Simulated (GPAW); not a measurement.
Consider BAs (F-43m).

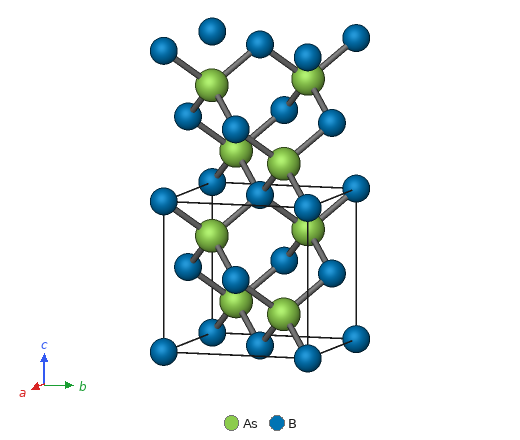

The structure (arsenic green, boron blue). Bonds to atoms that aren't drawn are left out. 1×1×2 conventional cells are drawn. Some periodic images of atoms are drawn too.

```xyz
2
Lattice="0.0000 2.3885 2.3885 2.3885 0.0000 2.3885 2.3885 2.3885 0.0000" Properties=species:S:1:pos:R:3 pbc="T T T"
As    3.5827    3.5827    3.5827
B     0.0000    0.0000    0.0000
```

Absorber: atom 2, with 4 As at 2.07 Å (tetrahedral, site symmetry -43m). Method: GPAW, PBE, full core hole (charged cell), 12-atom cell with 5.9 Å between holes, 5×5×5 k points, dipole transitions, Gaussian full width 0.9 eV up to 4 eV, rising linearly to 3.5 eV at 25 eV.

Question: Where do the maxima of the B K edge fall?

Main maxima up to 24 eV above the zero (height): 1.8 eV (2.34), 3.6 eV (2.06), 9.9 eV (1.09), 14.4 eV (0.73) and 22.1 eV (0.73). A K edge sees empty p states on the absorber. The total-energy difference plus the lowest empty eigenvalue puts the zero at 194.65 eV. One term is added: -5.59 eV, since the hole is spin-paired here and a spin-polarised one costs that much less in the free atom (computed apart). The photon energy is then 189.06 eV. The functional and the charged cell's background leave an error of a few eV in such absolute values.

The B K spectrum (energy from the lowest empty level; intensity scaled to a mean of 1 over the first 20 eV):

```
E (eV)  intensity
  -2.0       0.00
  -0.5       0.02
   1.0       1.77
   2.5       2.05
   4.0       1.97
   5.5       1.32
   7.0       1.13
   8.5       0.89
  10.0       1.09
  11.5       0.55
  13.0       0.55
  14.5       0.72
  16.0       0.46
  17.5       0.32
  19.0       0.44
  20.5       0.63
  22.0       0.72
  23.5       0.68
  25.0       0.62
  26.5       0.60
  28.0       0.58
```

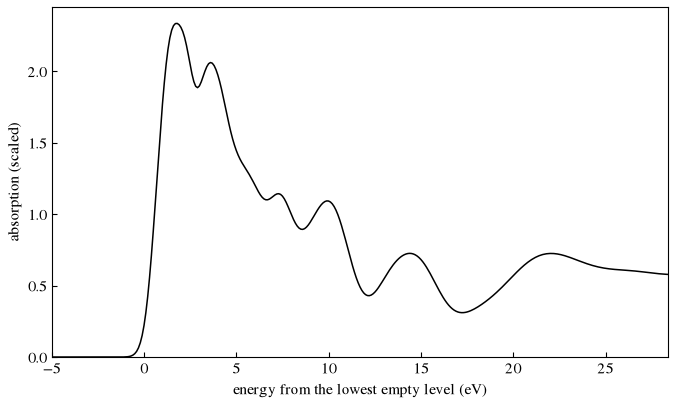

The B K edge.

The holes are only 5.9 Å apart, so the shape is probably not converged with cell size; no larger cell was run here. The mesh is coarse (0.26 Å⁻¹ between points), so small maxima may be mesh ripples. Lifetime broadening is put in by hand, and intensities beyond about 20 eV depend on it and on the partial waves; weight that the partial waves miss at high energy is lost. The structure is a published determination, not relaxed.

What the underlying runs cost (GPAW, PBE, BAs, cutoff 430 eV), all on 4 MPI ranks of Intel Xeon Platinum 8581C at 2.10GHz (Emerald Rapids), shared host:

| run | atoms | k-mesh | spectrum's k-mesh | empty bands | core hole | wall time |
| --- | --- | --- | --- | --- | --- | --- |
| SCF | 2 | 9×9×9 | – | – | – | 4.4 s |
| core-level spectrum | 12 | 4×3×4 | 5×5×5 | 100 | FCH | 55 s |

[Banner, clock and machine lines of the logs are left out without a mark of their own.]

[Logs are printed without paths, hosts, clocks, repeated set-up lines and the standing remarks that a program may print on its own settings, such as how far it seeks lower states.]

[Hosts, paths, dates, database ids (printed as entryN), source tags and the programs' standing remarks are cut or masked in the printed files.]

[Lists of maxima count a maximum above −3 eV only where it reaches 4 % of the highest in the window and stands out from its surroundings by 2 % of it (1.5 % where it reaches 55 %); shoulders and weaker maxima are passed over, and of the rest the first, up to two pre-edge ones and the few strongest are named.]
